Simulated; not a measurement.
# Molecular dynamics of MgH3Cl2O10 (charge −1) (part 4 of 4)

The same run, continued: MgH3Cl2O10 (defect cell, 16 atoms in the cell, total charge −1); DFT PBE, scalar-relativistic, plane waves, PAW, no spin polarisation; cutoff 420 eV, 2×2×2 k-mesh, Fermi–Dirac smearing of 0.05 eV. The structure derives from an entry of the Crystallography Open Database. One setting was made poor on purpose. It belongs to a series of runs on one base structure; here: dynamics from the last frame of the run before.

Geometry of the input (Å; fractional positions):
```
7.3378  -2.6615  0.0000
7.3378  2.6615  0.0000
-1.7323  0.0000  5.2694
Mg 0.0186  -0.0074  0.5325
H  0.2355  0.0281  0.3402
H  0.6847  1.0567  0.6675
H  0.9008  0.7354  0.5668
Cl 0.5955  0.6513  0.9166
Cl 0.3497  0.4065  0.1859
O  0.8509  0.8985  0.5907
O  0.1119  0.1262  0.4615
O  0.3213  0.3191  0.9099
O  0.6321  0.6966  0.1953
O  0.7388  0.3724  0.8287
O  0.6302  0.2623  0.2632
O  0.1848  0.6904  0.2327
O  0.2995  0.8104  0.8521
O  0.2677  0.3645  0.3464
O  0.6620  0.7283  0.7752
```

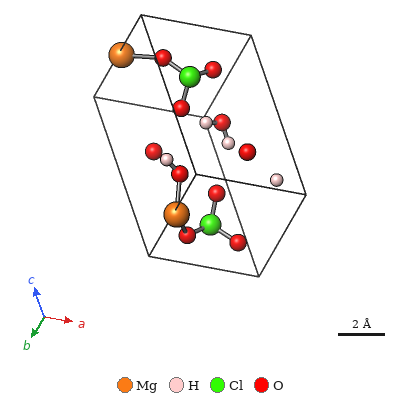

**Figure 1.** The geometry at step 200 of the log (ball-and-stick view of the reduced cell, seen at an oblique angle).

**Key numbers**

```csv
quantity,value
outcome,finished
mean temperature over the second half,238 K
trajectory,"200 steps, 100 fs"
ensemble,nvt_nose_hoover
temperature in the input,800.0 K
time step,0.5 fs
electrons treated,88
potential energy (free energy of the electrons) (last step),−9785.9695 eV
Fermi energy (last step),4.149 eV
largest force (length of the vector) (last step),2.849 eV/Å
hardware,"1 thread of AMD EPYC (Zen 3), 16 GiB of memory available, shared host"
wall time,6.2 min
peak memory,0.59 GiB
```

**Notes**

A deliberately poor setting: cold start. The input asks for low accuracy. The k-point mesh may be coarse for a cell of this size, so the results may not be converged. So short a trajectory is not equilibrated. The mean temperature stays far from the 800 K of the thermostat over the second half: the run isn't equilibrated.
